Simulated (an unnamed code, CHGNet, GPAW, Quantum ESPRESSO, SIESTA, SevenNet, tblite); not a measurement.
# GPAW on void in P4S5 (90 atoms): settings against a plane-wave reference

Aim: run void in P4S5 (90 atoms) in GPAW and see how near its forces come to a plane-wave reference.

Main program and level: GPAW 26.7.0; the method is named at each step.

## 1. The starting structure

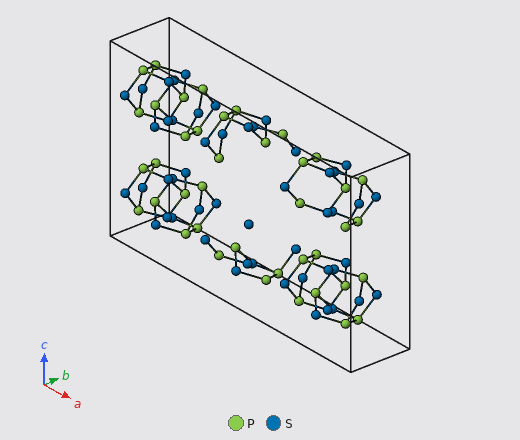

The starting structure, seen slightly off an axis (phosphorus green, sulfur blue).

The cell holds 90 atoms: 40 P and 50 S. Its edges and angles: a = 19.167 Å, b = 10.966 Å, c = 13.226 Å, α = 90.0°, β = 115.6°, γ = 90.0°. It derives from P4S5 (P2_1/m (measured, COD)), repeated 3×1×2. P2_1/m (COD entry) P4S5 (cell 6.389, 10.97, 6.613, 90, 115.7, 90), 3 x 1 x 2 conventional cells, the 8 P, 10 S nearest the centre removed; not relaxed, displaced by a Gaussian of 0.02 Å. Then every atom was moved at random, 0.02 Å r.m.s. a Cartesian component. Nearest the centre at fractional (0.533, 0.525, 0.521): P50 at 4.50 Å, P51 at 4.58 Å, S53 at 4.81 Å, S43 at 4.87 Å, S54 at 4.93 Å, S10 at 4.98 Å, P81 at 5.01 Å, S57 at 5.08 Å.

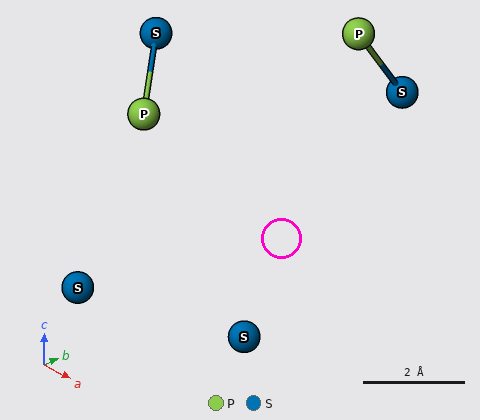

The atoms within 5 Å of the centre. A ring marks the centre wherever it is empty. Bonds to atoms that aren't drawn are left out.

The yardstick, on the same geometry:

* method: Kohn-Sham DFT, PBE, SSSP efficiency 1.3.0 pseudopotentials, plane waves (Quantum ESPRESSO 7.5); sssp-pbe-1.3.0-efficiency, cutoffs 45/360 Ry, Γ point
* r.m.s. force component: 0.614 eV/Å
* longest force: 2.958 eV/Å
* pressure: 1.13 GPa
* time: 11 min on 4 MPI ranks of Intel Xeon 6975P-C (Granite Rapids), shared host
* CPU time: 45 min

## 2. PBE, LCAO dzp, h 0.2 Å

Method: Kohn-Sham DFT, PBE, PAW, atomic orbitals (dzp).

The input, run.py:

```python
import numpy as np
from ase.io import read
from gpaw import GPAW, FermiDirac

atoms = read("structure.xyz")
atoms.calc = GPAW(
    mode="lcao",
    basis="dzp",
    h=0.2,
    xc="PBE",
    kpts={"size": (1, 1, 1), "gamma": True},
    occupations=FermiDirac(0.05),
    maxiter=200,
    symmetry={"point_group": False},
    txt="gpaw.txt",
)
energy = atoms.get_potential_energy(force_consistent=True)
forces = atoms.get_forces()
print(f"energy {energy:.6f} eV")
print("forces (eV/A)")
for i, (a, f) in enumerate(zip(atoms, forces)):
    print(f"{i:4d} {a.symbol:2s} {f[0]:10.5f} {f[1]:10.5f} {f[2]:10.5f}")
print(f"Fermi level {atoms.calc.get_fermi_level():.4f} eV")
for k in range(len(atoms.calc.get_ibz_k_points())):
    for s in range(atoms.calc.get_number_of_spins()):
        e = atoms.calc.get_eigenvalues(kpt=k, spin=s)
        n = np.searchsorted(e, atoms.calc.get_fermi_level())
        print(f"k {k} spin {s} levels about the Fermi level:", np.round(e[max(n - 6, 0):n], 4).tolist(), "|", np.round(e[n:n + 6], 4).tolist())
```

The input, structure.xyz:

```xyz
90
Lattice="19.16700 0.00000 0.00000 0.00000 10.96600 0.00000 -5.72517 0.00000 11.92265" Properties=species:S:1:pos:R:3 pbc="T T T"
P 0.24854 1.61134 5.09729
P 3.31928 7.11233 0.83435
P 3.25048 9.38426 0.86308
P 0.24017 3.89260 5.12710
P 3.30686 2.71979 4.63898
P 0.10214 8.26277 1.35596
P 0.86187 2.72549 2.01147
P 2.66467 8.20882 3.96702
S -0.05529 1.16591 3.09440
S 3.59022 6.63147 2.92928
S 3.58926 9.86874 2.88099
S 0.01689 4.30021 3.04707
S 2.26202 1.15439 5.44937
S 1.29412 6.62281 0.49741
S 1.23612 9.79472 0.48609
S 2.29891 4.31479 5.45318
S 2.86129 2.77758 2.56766
S 0.55818 8.17000 3.40189
P -2.64914 1.61650 11.09379
P 0.43510 7.08524 6.79436
P 0.41512 9.33415 6.82119
P -2.64402 3.85828 11.11584
P 0.41209 2.69303 10.51447
P -2.69596 8.22395 7.28319
P -1.99790 2.79754 7.99807
P -0.17077 8.24972 9.90415
S -2.94824 1.16218 9.05990
S 0.71340 6.59386 8.81048
S 0.68105 9.80733 8.84911
S -2.89732 4.34506 9.07361
S -0.56517 1.15187 11.43597
S -1.65481 6.63268 6.43859
S -1.61054 9.80821 6.45576
S -0.59737 4.31797 11.45993
S 0.09263 2.74435 8.49703
S -2.22069 8.21156 9.47708
P 9.73737 7.10915 0.80597
P 9.68779 9.34610 0.90922
P 6.53952 8.21671 1.37683
P 7.23537 2.78175 2.04283
S 6.36441 1.14682 3.02835
S 9.98706 9.72333 2.89565
S 8.65659 1.15593 5.48275
S 7.70710 6.63191 0.46331
S 7.63353 9.80064 0.47881
S 9.28732 2.76815 2.52236
P 3.79780 1.58261 11.09951
P 3.75331 3.92221 11.13468
P 6.86601 2.74413 10.56514
P 4.38400 2.75916 7.98996
P 6.20876 8.19698 9.94969
S 3.49301 1.15198 8.99206
S 7.10183 9.78090 8.83588
S 3.46476 4.36326 9.08124
S 5.77490 1.15582 11.41200
S 5.81679 4.37072 11.43215
[... 30 atom lines left out ...]
S 11.15329 9.81128 6.42035
S 12.20414 4.30185 11.48974
S 12.83405 2.75433 8.42288
S 10.54139 8.27571 9.43451
```

The run is started by

```sh
$ OMP_NUM_THREADS=1 python run.py > output.txt
```

The program printed:

```text
energy -390.559902 eV
forces (eV/A)
   0 P    -0.86722   -0.26541    0.83098
   1 P     0.17752   -0.45574    0.15361
   2 P     0.83854    0.41575   -0.33628
   3 P    -0.32919    0.30363    0.01391
   4 P     1.82977    0.09780   -0.52591
   5 P    -0.07998   -0.81350   -0.29081
   6 P    -0.10312   -0.27027   -0.77716
   7 P     0.03129    0.43497    0.10001
   8 S    -0.56625   -0.84892   -0.61485
   9 S     0.35217   -0.26507   -0.14518
  10 S    -0.06998   -0.20366    0.57964
  11 S    -0.98932    1.25626    0.19609
  12 S     0.19628   -1.24808    0.85745
  13 S    -0.54733   -0.08850   -0.32740
  14 S    -0.48304    0.89912   -0.51369
  15 S    -0.23620    1.17984    0.93483
  16 S     1.26333   -0.19165   -0.81773
  17 S    -0.03975    0.15165    0.96354
  18 P    -0.24509   -0.84399    0.44428
  19 P     0.00800   -0.65770   -0.39439
  20 P     0.53575    0.63104   -0.61770
  21 P    -0.24451    0.73477    0.49756
  22 P     1.79374    0.78328    1.10120
  23 P    -0.87526   -0.03852    0.94930
[...]
82 S    -0.47155   -0.63823   -0.18209
  83 S    -0.07475   -0.84651   -1.24651
  84 S     0.88161    1.00990    0.65344
  85 S    -0.48730   -1.56953    0.48215
  86 S     0.12034   -0.50528    0.35935
  87 S    -0.59572    0.61834   -0.17126
  88 S     0.35419    0.12327    0.32665
  89 S     1.19484   -0.12103    0.06153
Fermi level 2.1971 eV
k 0 spin 0 levels about the Fermi level: [1.8345, 1.8973, 1.9839, 2.0006, 2.1341, 2.1933] | [2.2296, 2.2497, 2.3044, 2.3686, 2.617, 3.0233]
```

gpaw.txt:

```text
Input parameters:
  mode=LCAO(),
  basis={'default': 'dzp'},
  h=0.2,
  kpts=MonkhorstPack(size=(1, 1, 1), gamma=True),
  maxiter=200,
  occupations=Occupations(name='fermi-dirac', width=0.05, fixmagmom=False),
  symmetry=Symmetry(point_group=False),
  xc=XC(name='PBE')
Unit cell  # Å
| periodic |         x |         y |         z |   lengths |     angles |
|----------|-----------|-----------|-----------|-----------|------------|
|      yes | 19.167000 |  0.000000 |  0.000000 | 19.167000 |  90.000000 |
|      yes |  0.000000 | 10.966000 |  0.000000 | 10.966000 | 115.649981 |
|      yes | -5.725170 |  0.000000 | 11.922650 | 13.226003 |  90.000000 |
Number of symmetries: 1
Symmetry operations  # r_c * U_cc + t_c -> r_c
|   | kind |            matrix            |
|---|------|------------------------------|
| 0 |  E   |  1, 0, 0,  0, 1, 0,  0, 0, 1 |
BZ-sampling:
  Number of BZ points: 1
  Number of IBZ points: 1
  Monkhorst-Pack size: [1, 1, 1]
  Monkhorst-Pack shift: [0, 0, 0]
[... lines left out ...]
  Fermi-Dirac:
[... lines left out ...]
    Stencil: 8*3+1=25 point O(h^6) finite-difference Laplacian
xc functional:
  name: PBE with 2 nearest neighbor stencil
interpolation: tri-quintic # 5. degree polynomial
convergence criteria:
- Maximum [total energy] change in last 3 cyles: 0.0005 eV / valence electron
- Maximum integral of absolute [dens]ity change: 0.0001 electrons / valence electron
- Maximum integral of absolute [eigenst]ate change: 4e-08 eV^2 / valence electron
maximum number of iterations: 200
SCF iterations
|iter     |      energy | eigst |  dens |
|---------|-------------|-------|-------|
|iter:   1| -398.690726 |      c|       |
|iter:   2| -395.066273 |      c| -1.01 |
|iter:   3| -398.463324 |      c| -1.06 |
|iter:   4| -398.349739 |      c| -1.16 |
[...]
|iter:  12| -390.555276c|      c| -2.10 |
|iter:  13| -390.666752c|      c| -2.24 |
|iter:  14| -390.777310c|      c| -2.10 |
|iter:  15| -390.450469 |      c| -2.02 |
|iter:  16| -390.433337 |      c| -2.53 |
[...]
|iter:  24| -390.404498c|      c| -3.90 |
|iter:  25| -390.404677c|      c| -3.94 |
|iter:  26| -390.404460c|      c| -4.14c|
Converged in 26 steps
Energy contributions relative to reference atoms: (reference = -914997.541225)
Energy contributions:
  Kinetic:         613.410979
  Coulomb:        -576.004737
  Zero:              1.072322
  External:          0.000000
  Xc:             -428.727582
  Entropy:          -0.310884
  Spinorbit:         0.000000
  ----------------------------
  Free energy:    -390.559902
  Extrapolated:   -390.404460
dipole moment: (-5.284112, -3.171610, 4.746246)  # |e|*Ang
Fermi level: 2.197
Eigenvalues  # (at kpt = [0.000, 0.000, 0.000])
| band index |      eig [eV] | occ [0-2] |
|------------|---------------|-----------|
|          0 |       -14.175 |     2.000 |
|        ... |               |           |
|        242 |         1.641 |     2.000 |
|        243 |         1.820 |     1.999 |
[...]
|        257 |         3.418 |     0.000 |
|        ... |               |           |
|        303 |         5.915 |     0.000 |
Gap: 0.036 eV
Transition (v -> c):
  (s=0, k=0, n=249, [0.00, 0.00, 0.00]) -> (s=0, k=0, n=250, [0.00, 0.00, 0.00])
No difference between direct/indirect transitions
```

Banners, paths, timers and routine set-up lines are dropped from the logs unmarked, and long logs keep their key lines alone; longer cuts are marked.

Numbers from this run, and their distance from the reference:

- r.m.s. force component: 0.6825 eV/Å
- r.m.s. difference of force components: 241.2 meV/Å
- longest difference of force vectors: 488.3 meV/Å
- force difference over r.m.s. force: 39.28 %
- slope of forces against the reference's: 1.041
- correlation of force components: 0.9362

This run lies far from the reference in forces at the same functional.

Length of the force difference by element (eV/Å):

| element | atoms | mean | most |
| --- | --- | --- | --- |
| P | 40 | 0.41 | 0.49 |
| S | 50 | 0.42 | 0.49 |

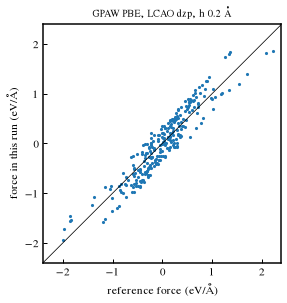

Force components against those of the reference; the line marks equality.

Local excerpt of 12 atoms (numbers count through the whole input) about P48, picked at random; x, y, z are measured from there.

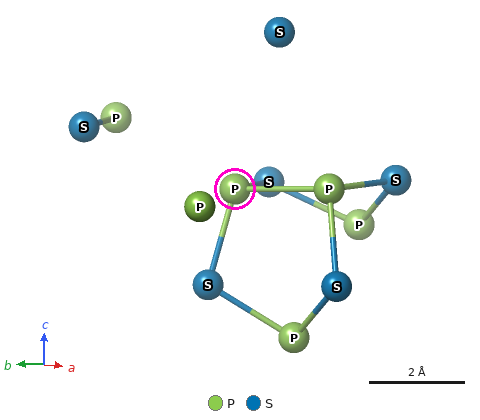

The atoms of the table, within 3.6 Å (arrows a, b, c point along x, y, z); some may hide others; the central atom is ringed.

| atom | x | y | z | distance (Å) | bonds | Fx | Fy | Fz (eV/Å) |
| --- | --- | --- | --- | --- | --- | --- | --- | --- |
| P48 | 0.00 | 0.00 | 0.00 | 0.00 | 3 | -0.33 | -0.30 | 0.31 |
| S54 | -0.29 | 0.44 | -2.05 | 2.12 | 2 | 0.17 | -0.01 | -0.67 |
| S56 | 2.06 | 0.45 | 0.30 | 2.13 | 2 | 0.32 | -0.01 | -0.03 |
| P47 | 0.04 | -2.34 | -0.04 | 2.34 | 3 | -1.52 | 0.16 | 0.04 |
| P49 | 3.11 | -1.18 | -0.57 | 3.38 | 2 | -0.25 | 0.35 | -0.73 |
| P50 | 0.63 | -1.16 | -3.14 | 3.41 | 2 | 0.41 | 0.25 | 0.70 |
| S55 | 2.02 | -2.77 | 0.28 | 3.44 | 2 | 1.10 | -0.42 | 0.21 |
| S44 | -1.77 | 2.71 | 1.25 | 3.47 | 2 | 0.09 | -0.25 | 1.02 |
| S46 | -0.19 | -1.15 | 3.31 | 3.51 | 1 | -1.47 | 0.01 | 0.12 |
| S52 | -0.26 | -2.77 | -2.14 | 3.51 | 2 | 0.13 | -0.08 | -0.03 |
| P37 | 0.26 | 3.19 | 1.59 | 3.57 | 2 | -0.27 | 0.16 | -0.81 |
| P23 | -3.34 | -1.23 | -0.62 | 3.61 | 3 | 1.79 | 0.78 | 1.10 |

Atoms are counted from 1 here, from 0 in the log.

Forces lie 39 % from the reference's.

## 3. revPBE, LCAO dzp, h 0.2 Å

Method: Kohn-Sham DFT, revPBE, PAW, atomic orbitals (dzp).

run.py: that of step 2 with these lines changed.

```diff
@@ -9,3 +9,3 @@
     h=0.2,
-    xc="PBE",
+    xc="revPBE",
     kpts={"size": (1, 1, 1), "gamma": True},
```

structure.xyz is that of step 2.

The program printed:

```text
energy -367.148103 eV
forces (eV/A)
   0 P    -0.87209   -0.26197    0.83673
   1 P     0.18138   -0.45357    0.15752
   2 P     0.84564    0.40971   -0.33756
   3 P    -0.32865    0.30110    0.01129
   4 P     1.87968    0.11258   -0.52761
   5 P    -0.06004   -0.82289   -0.29450
[...]
87 S    -0.60440    0.63967   -0.18175
  88 S     0.35223    0.12814    0.33190
  89 S     1.15948   -0.16754    0.02600
Fermi level 2.2734 eV
k 0 spin 0 levels about the Fermi level: [1.9081, 1.9746, 2.0609, 2.0775, 2.2096, 2.2691] | [2.3065, 2.3266, 2.3804, 2.4435, 2.7004, 3.1029]
```

gpaw.txt:

```text
Input parameters:
  mode=LCAO(),
  basis={'default': 'dzp'},
  h=0.2,
  kpts=MonkhorstPack(size=(1, 1, 1), gamma=True),
  maxiter=200,
  occupations=Occupations(name='fermi-dirac', width=0.05, fixmagmom=False),
[... lines left out ...]
  Fermi-Dirac:
[... lines left out ...]
convergence criteria:
- Maximum [total energy] change in last 3 cyles: 0.0005 eV / valence electron
[... lines left out ...]
Converged in 24 steps
[... lines left out ...]
  Free energy:    -367.148103
[... lines left out ...]
Fermi level: 2.273
[... lines left out ...]
|        ... |               |           |
|        303 |         6.024 |     0.000 |
Gap: 0.037 eV
Transition (v -> c):
  (s=0, k=0, n=249, [0.00, 0.00, 0.00]) -> (s=0, k=0, n=250, [0.00, 0.00, 0.00])
No difference between direct/indirect transitions
```

Against the reference:

- r.m.s. force component: 0.6912 eV/Å
- r.m.s. difference of force components: 250.2 meV/Å
- longest difference of force vectors: 546.5 meV/Å
- force difference over r.m.s. force: 40.74 %
- slope of forces against the reference's: 1.051
- correlation of force components: 0.9333

Against the first run (39 %), the force difference from the reference is 41 %; the model has changed, so this is no error of the program alone.

## 4. PBE, LCAO szp(dzp), h 0.2 Å

Method: Kohn-Sham DFT, PBE, PAW, atomic orbitals (szp(dzp)).

run.py: that of step 3 with these lines changed.

```diff
@@ -7,5 +7,5 @@
     mode="lcao",
-    basis="dzp",
+    basis="szp(dzp)",
     h=0.2,
-    xc="revPBE",
+    xc="PBE",
     kpts={"size": (1, 1, 1), "gamma": True},
```

structure.xyz is that of step 3.

The program printed:

```text
energy -359.085926 eV
forces (eV/A)
   0 P    -1.45191   -0.49943    1.39357
   1 P     0.70165   -0.74283   -0.39324
   2 P     1.41550    0.68885   -0.88795
   3 P    -0.88483    0.59896    0.55710
   4 P     2.55865    0.06580   -0.54225
   5 P    -0.91221   -0.91795   -0.45287
   6 P    -0.11119   -0.35212   -1.70886
   7 P    -0.07407    0.51707    0.80109
   8 S    -1.11862   -1.59021   -0.96679
   9 S     0.81766   -0.96475    0.13455
  10 S     0.39006    0.48516    0.94977
  11 S    -1.48386    2.02196   -0.07115
[...]
85 S    -0.26672   -2.32368    1.00125
  86 S    -0.75865   -0.34240    0.23434
  87 S    -0.27973    1.40142    0.37189
  88 S     1.11088    0.14665   -0.21881
  89 S     0.47667   -0.01902   -0.09352
Fermi level 2.2007 eV
k 0 spin 0 levels about the Fermi level: [1.8494, 1.8737, 1.9834, 2.0127, 2.1427, 2.1938] | [2.2366, 2.2478, 2.3111, 2.366, 2.6443, 2.9713]
```

gpaw.txt:

```text
Input parameters:
  mode=LCAO(),
  basis={'default': 'szp(dzp)'},
  h=0.2,
  kpts=MonkhorstPack(size=(1, 1, 1), gamma=True),
  maxiter=200,
  occupations=Occupations(name='fermi-dirac', width=0.05, fixmagmom=False),
  symmetry=Symmetry(point_group=False),
  xc=XC(name='PBE')
[... lines left out ...]
  Fermi-Dirac:
[... lines left out ...]
convergence criteria:
- Maximum [total energy] change in last 3 cyles: 0.0005 eV / valence electron
[... lines left out ...]
Converged in 24 steps
[... lines left out ...]
  Free energy:    -359.085926
[... lines left out ...]
Fermi level: 2.201
[... lines left out ...]
|          0 |       -14.331 |     2.000 |
|        ... |               |           |
|        242 |         1.656 |     2.000 |
|        243 |         1.756 |     2.000 |
[...]
|        257 |         3.430 |     0.000 |
|        ... |               |           |
|        303 |         6.043 |     0.000 |
Gap: 0.043 eV
Transition (v -> c):
  (s=0, k=0, n=249, [0.00, 0.00, 0.00]) -> (s=0, k=0, n=250, [0.00, 0.00, 0.00])
No difference between direct/indirect transitions
```

Numbers from this run, and their distance from the reference:

* r.m.s. force component: 1.017 eV/Å
* r.m.s. difference of force components: 770 meV/Å
* longest difference of force vectors: 1623 meV/Å
* force difference over r.m.s. force: 125.4 %
* slope of forces against the reference's: 1.085
* correlation of force components: 0.655

This is a coarse setting, run to see what it loses.

Against the first run (39 %), the force difference from the reference is 125 %, with 810 basis functions against 1170: the smaller basis costs accuracy.

(Continued in part 2 of 2.)

[Also dropped from logs without a mark: logging warnings of Python, and SIESTA's first energy breakdown and zero terms.]

[Logs are printed without paths, hosts, clocks, repeated set-up lines and the standing remarks that a program may print on its own settings, such as how far it seeks lower states.]

[Hosts, paths, dates, database ids (printed as entryN), source tags and the programs' standing remarks are cut or masked in the printed files.]
